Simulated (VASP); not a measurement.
# YAlNi: structure and properties in VASP, part 2 of 2

What structure and properties does SCAN give YAlNi, and how near are they to the measured ones? The start is a computed cell from the Materials Project.

VASP 6.6.1; SCAN, spin-polarised from a ferromagnetic start; plane waves and PAW (Y_sv, Al, Ni).

Still holding for the runs below: The k-mesh is coarse for a metal.

So far. Step 9 (Volume scan with SCAN, volume scale 1): The run ends at a pressure of -0.01 GPa, with forces up to 0.0096 eV/Å.

## (10) Volume scan with SCAN, volume scale 1.02

Contents of INCAR:

```
SYSTEM = YAlNi
PREC = Accurate
ENCUT = 400
EDIFF = 1E-06
NELM = 100
ISMEAR = 1
SIGMA = 0.2
LREAL = .FALSE.
ALGO = Normal
METAGGA = SCAN
LASPH = .TRUE.
NBANDS = 51
ISPIN = 2
MAGMOM = 0 0 0 0 0 0 1 1 1
LMAXMIX = 4
LORBIT = 11
LWAVE = .FALSE.
LCHARG = .FALSE.
KPAR = 8
ISIF = 2
```

Contents of POSCAR:

```
YAlNi
1.0
    6.9975254264      0.0000000000      0.0000000000
   -3.4987627133      6.0600347830      0.0000000000
    0.0000000000      0.0000000000      3.8604331416
Y Al Ni
3 3 3
Direct
    0.0000000000      0.5827912795      0.0000000000
    0.5827912795      0.0000000000      0.0000000000
    0.4172087205      0.4172087205      0.0000000000
    0.2339160133      0.0000000000      0.5000000000
    0.7660839867      0.7660839867      0.5000000000
    0.0000000000      0.2339160133      0.5000000000
    0.6666666700      0.3333333300      0.5000000000
    0.0000000000      0.0000000000      0.0000000000
    0.3333333300      0.6666666700      0.5000000000
```

Contents of KPOINTS:

```
Automatic mesh
0
Gamma
4 4 6
0 0 0
```

Potentials, in the order of the species: Y_sv, Al and Ni (PBE family, release 64).

On the command line:

```console
$ mpirun -np 8 vasp_std
```

It took 2 min on 8 MPI ranks of AMD EPYC 9R45, shared host; peak memory 3.2 GiB.

The pressure falls from -0.01 to -2.05 GPa.

The run ends at a pressure of -2.05 GPa, with forces up to 0.039 eV/Å.

## (11) Volume scan with SCAN, volume scale 1.04

INCAR is that of step 10.

Edit POSCAR of step 10 so:

```diff
@@ -2,5 +2,5 @@
 1.0
-    6.9975254264      0.0000000000      0.0000000000
-   -3.4987627133      6.0600347830      0.0000000000
-    0.0000000000      0.0000000000      3.8604331416
+    7.0429651764      0.0000000000      0.0000000000
+   -3.5214825883      6.0993867608      0.0000000000
+    0.0000000000      0.0000000000      3.8855015917
 Y Al Ni
```

KPOINTS is that of step 10.

On the command line:

```console
$ mpirun -np 8 vasp_std
```

It took 1.8 min on 8 MPI ranks; peak memory 3.2 GiB; 14 min of CPU time.

The pressure falls from -2.05 to -3.93 GPa.

The run ends at a pressure of -3.93 GPa, with forces up to 0.067 eV/Å.

## (12) Volume scan with SCAN, volume scale 1.06

A prediction first. A parabola through the 6 pressures of evenly scaled cells so far, P = 0.01 -107.7 t +185 t² GPa with t = ln(V/V₁) and V₁ the volume at scale 1, gives -5.64 GPa at t = +0.0583.

INCAR is that of step 11.

Edit POSCAR of step 11 so:

```diff
@@ -2,5 +2,5 @@
 1.0
-    7.0429651764      0.0000000000      0.0000000000
-   -3.5214825883      6.0993867608      0.0000000000
-    0.0000000000      0.0000000000      3.8855015917
+    7.0878260368      0.0000000000      0.0000000000
+   -3.5439130184      6.1382374055      0.0000000000
+    0.0000000000      0.0000000000      3.9102506767
 Y Al Ni
```

KPOINTS is that of step 11.

On the command line:

```console
$ mpirun -np 8 vasp_std
```

Wall time 2 min (8 MPI ranks); peak memory 3.2 GiB; 16 min of CPU time.

The pressure falls from -3.93 to -5.46 GPa. The parabola predicted -5.64 GPa, -0.18 GPa off.

## (13) The series together

Times are for 8 MPI ranks of AMD EPYC 9R45, shared host. Results by setting:

```csv
no.,volume scale,energy above the lowest point (meV/atom),pressure (GPa),time,memory (GiB)
1,0.94,24.29,7.373,2.1 min,3.1
2,0.96,10.74,4.706,2.6 min,3.1
3,0.98,2.79,2.282,2.5 min,3.2
4,1,0,-0.01472,2.4 min,3.2
5,1.02,1.92,-2.053,2 min,3.2
6,1.04,8.09,-3.927,1.8 min,3.2
7,1.06,17.91,-5.456,2 min,3.2
```

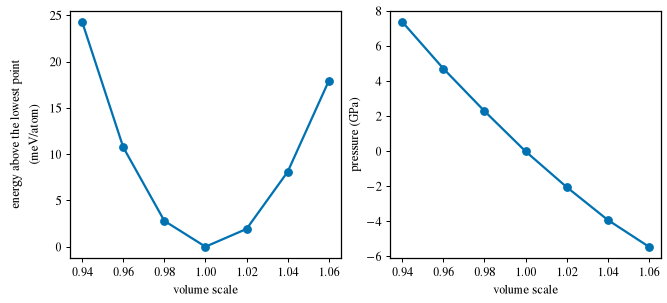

The series as plots.

## (14) Fit for SCAN

This step: Birch-Murnaghan fit, SCAN; plane waves and PAW (VASP 6.6.1).

Derived from the runs above.

This step gave:

```
pressure derivative of the bulk modulus : 4.085
r.m.s. error of the fit                 : 3.26e-5 eV/atom
minimum inside the sampled range        : yes
bulk modulus                            : 103.7 GPa
equilibrium volume of the fit           : 17.86 Å³/atom
```

The energy above the fitted minimum by volume:

```csv
volume (Å³/atom),energy above the fitted minimum (eV/atom)
16.763,0.0243
17.119,0.0107
17.476,0.00276
17.832,-2.4e-5
18.189,0.00190
18.546,0.00807
18.902,0.0179
```

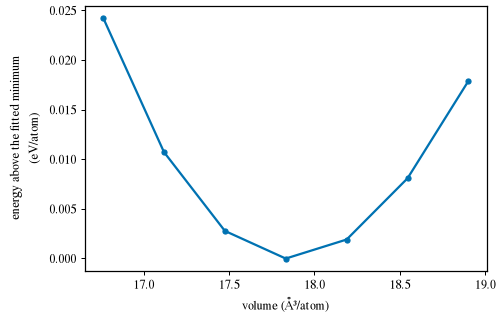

Energy above the fitted minimum, plotted against volume.

The fitted volume lies +0.15 % from the relaxed one. At a finite cutoff and mesh the minimum of the energy and the zero of the stress don't quite coincide, and the relaxation stops at a threshold. The atoms bear forces along the scan, since they were held; freeing them would lower the modulus.

## (15) Summary of results

```json
{"relaxed volume": "17.83 Å³/atom", "relaxed conventional cell a, b, c": "6.951, 6.951, 3.835 Å; angles 90.0, 90.0, 120.0°", "space group after relaxing, within 0.02 Å": "P-62m (No. 189)", "moment of the cell (6×6×9 mesh)": "0 μB", "band gap": "none, a metal", "DOS at the Fermi level": "6.52 states/eV/cell", "bulk modulus from the fit": "104 GPa", "volume from the fit": "17.9 Å³/atom"}
```

**Reading.** With SCAN, YAlNi relaxes to 17.83 Å³/atom in space group P-62m, comes out as a metal, loses the moments it was started with and has a bulk modulus of 104 GPa at fixed shape and positions, an upper bound. Band structure (SCAN): Of the bands kept, 6 cross the Fermi level on this path. Spin-orbit coupling is left out; it would split some degenerate bands. The k-sampling is coarse for a metal, so the Fermi level, moments, pressures and the shape of the cell carry errors. Only the typed magnetic starts were tried, so the magnetic ground state may differ and with it the other results. No search among competing phases was made, and a listed structure need not be the one stable at ambient conditions. All values are for a static lattice at zero temperature.

Calculation against experiment:

```
              quantity  measured            SCAN
lattice constant a (Å)    7.0451  6.951 (-1.3 %)
lattice constant c (Å)     3.845  3.835 (-0.3 %)
```

Measured values from pmc:8911309 (2022).

**Verdict.** The lattice constant a is off by -1.3 %. The lattice constant c is off by -0.3 %. The magnetic state of these runs (no moments) need not be that of the sample, so the match is not graded. For lattice constants the calculation has a static lattice, without zero-point motion or thermal expansion (measured at up to 300 K).

[Lines on the potential files, build, host, timing and source positions are cut from VASP's logs without a mark.]

[Logs are printed without paths, hosts, clocks, repeated set-up lines and the standing remarks that a program may print on its own settings, such as how far it seeks lower states.]

[Hosts, paths, dates, database ids (printed as entryN), source tags and the programs' standing remarks are cut or masked in the printed files.]

[A measured line is paired with the nearest computed mode of its activity, which favours agreement.]

[In band tables of VASP the shares of atoms and orbitals are scaled to a sum of 1 inside the atoms' spheres.]
